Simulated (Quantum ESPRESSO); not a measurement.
# Infrared spectrum of BP from first principles

BP (space group P6₃mc, No. 186), a = 3.156 Å and c = 5.237 Å. The modes were computed with LDA in Quantum ESPRESSO (a plane-wave cutoff of 1034 eV and 9 × 9 × 6 k-points), at the computed lattice constants. Each line is drawn with a width of 10 cm⁻¹, chosen for the plot; the lines are those of transverse modes, and the longitudinal ones of polar modes lie higher.

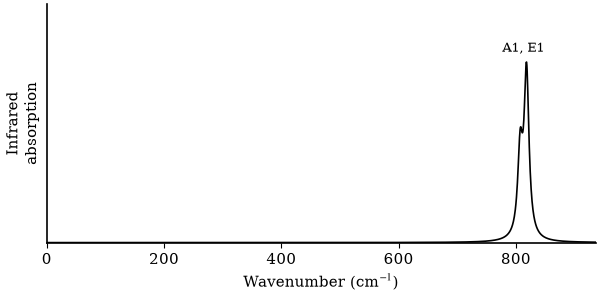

Of the 12 modes at the zone centre three are acoustic. The other 9 lie at six frequencies. The strongest infrared line is the E1 one at 818.1 cm⁻¹.

| frequency (cm⁻¹) | modes | infrared (strongest = 100) |
| --- | --- | --- |
| 214.0 | 2 | 0 |
| 519.7 | 1 | 0 |
| 775.4 | 1 | 0 |
| 780.1 | 2 | 0 |
| 807.3 | 1 | 51 |
| 818.1 | 2 | 100 |

This is not the usual form of BP, which has the space group F4̄3m.

Wall times in the study that this comes from, which may hold more runs than are used here (LDA, BP, 4 atoms, k-mesh 9×9×6, cutoff 76 Ry), on shared hosts:

| program | run | hardware | wall time |
| --- | --- | --- | --- |
| Quantum ESPRESSO's pw.x | SCF | 8 MPI ranks of Arm Neoverse V2 | 5.1 s |
| Quantum ESPRESSO's ph.x | phonons by linear response | 8 MPI ranks of Arm Neoverse V2 | 1.7 min |
| Quantum ESPRESSO's dynmat.x | zone-centre modes, IR and Raman | 1 thread of Arm Neoverse V2 | 0.47 s |

Each time is that of one step. Some steps read the files of earlier runs, which need not all be listed here.

[This study's Quantum ESPRESSO runs used version 7.5.]
